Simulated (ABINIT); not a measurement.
# Infrared and Raman lines of ZnS

ZnS in the cubic space group F4̄3m; a = 5.295 Å. Zone-centre modes computed with LDA in ABINIT (a plane-wave cutoff of 1034 eV and 8 × 8 × 8 k-points), at the computed lattice constants. Each line is drawn with a width of 12 cm⁻¹, chosen for the plot; the lines are those of transverse modes, and the longitudinal ones of polar modes lie higher.

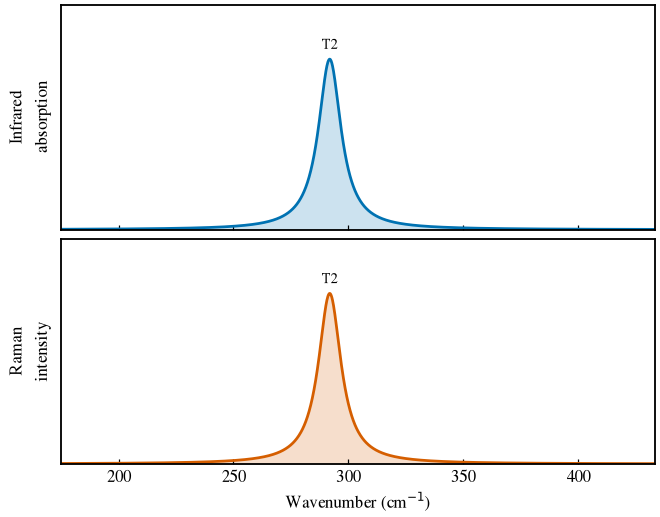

With two atoms in the primitive cell there are 3 optical modes. The two transverse ones lie at 291.9 cm⁻¹; the longitudinal one is lifted by its electric field. The crystal lacks a centre of inversion, which lets a mode appear in both spectra: 292 cm⁻¹. The vibrations raise the dielectric constant from 6.21 (electrons alone) to 8.84. By the Lyddane–Sachs–Teller relation the longitudinal partner of the single infrared mode then lies at 348 cm⁻¹.

Wall times in the study that this comes from, which may hold more runs than are used here (ABINIT, LDA, ZnS, 2 atoms, k-mesh 8×8×8, cutoff 38 Ha), on shared hosts:

| run | hardware | wall time |
| --- | --- | --- |
| single point | 8 MPI ranks of Arm Neoverse N1 | 39 s |
| zone-centre linear response | 8 MPI ranks of Arm Neoverse N1 | 59 min |
| zone-centre analysis | 1 thread of Arm Neoverse N1 | 1 s |

Each time is that of one step. Some steps read the files of earlier runs, which need not all be listed here.
